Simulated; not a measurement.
# KMnF₃ seen along its three axes

KMnF₃ (space group I4/mcm, No. 140); a = 5.855 Å and c = 8.372 Å. This is the relaxed structure, by PBEsol.

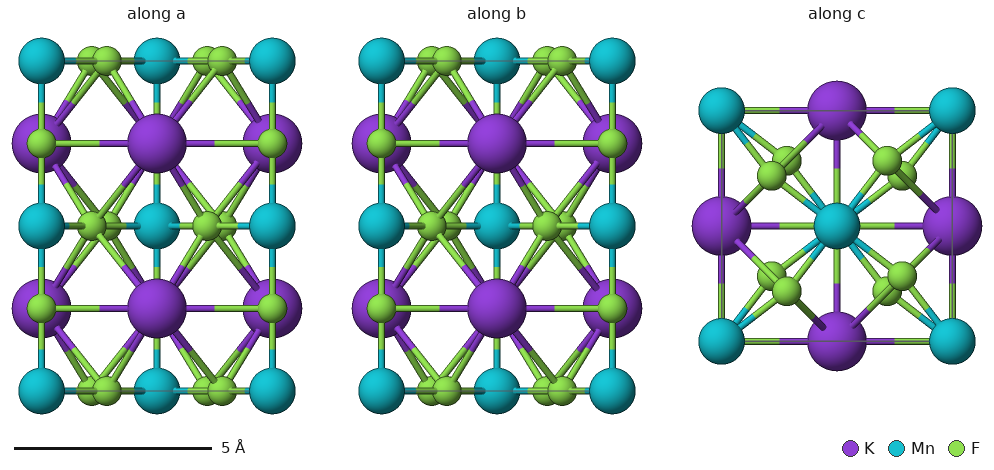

Down c the outline of the cell is a square, 5.86 Å on a side. The other two views show the cell's height c = 8.37 Å.

Atoms that lie behind one another merge in such a view: the 45 balls drawn show at 27 places down a, 27 places down b and 17 places down c.

The run (cell relaxation, PBEsol, spin-polarised, KMnF3, 10 atoms, k-mesh 8×8×8, cutoff 420 eV) took 39 s on 4 threads of Intel Xeon Platinum 8375C at 2.90GHz (Ice Lake), shared host.
